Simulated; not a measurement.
# Li₃BrO: zone-centre modes as displacements

Li₃BrO in the cubic space group Pm3̄m; a = 3.936 Å. Drawn are three of the zone-centre modes. The arrows give direction and relative size of each atom's displacement. Modes computed with PBEsol by linear response (a plane-wave cutoff of 420 eV and 8 × 8 × 8 k-points), at the computed lattice constants.

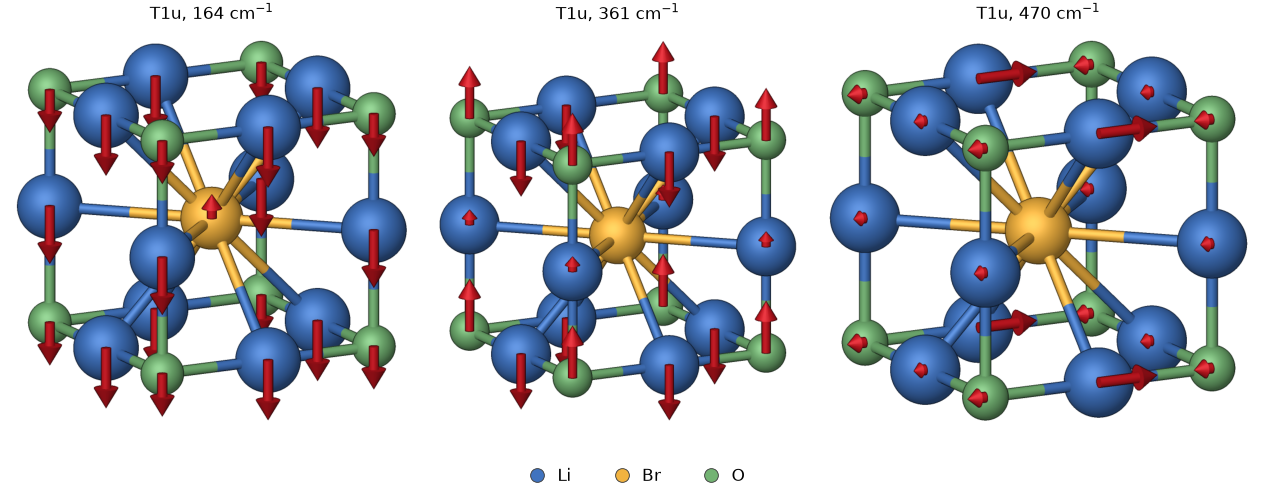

The T1u mode at 164 cm⁻¹ is threefold, so the motion can also point elsewhere; in it Li has 49 % of the kinetic energy. It absorbs infrared light. The T1u mode at 361 cm⁻¹ is threefold, so the motion can also point elsewhere; in it Li has 50 % of the kinetic energy. The T1u mode at 470 cm⁻¹ is threefold, so the motion can also point elsewhere; in it the Br atom stays at rest and the Li atoms and the O atom move. It absorbs infrared light. For polar vibrations these are the transverse frequencies; the longitudinal partner, which the crystal's own electric field lifts, lies higher.

The run (DFPT phonons and Raman tensors, PBEsol, Li3BrO, 5 atoms, k-mesh 8×8×8, cutoff 420 eV) took 72 s on 4 threads of Arm Neoverse V1, shared host.
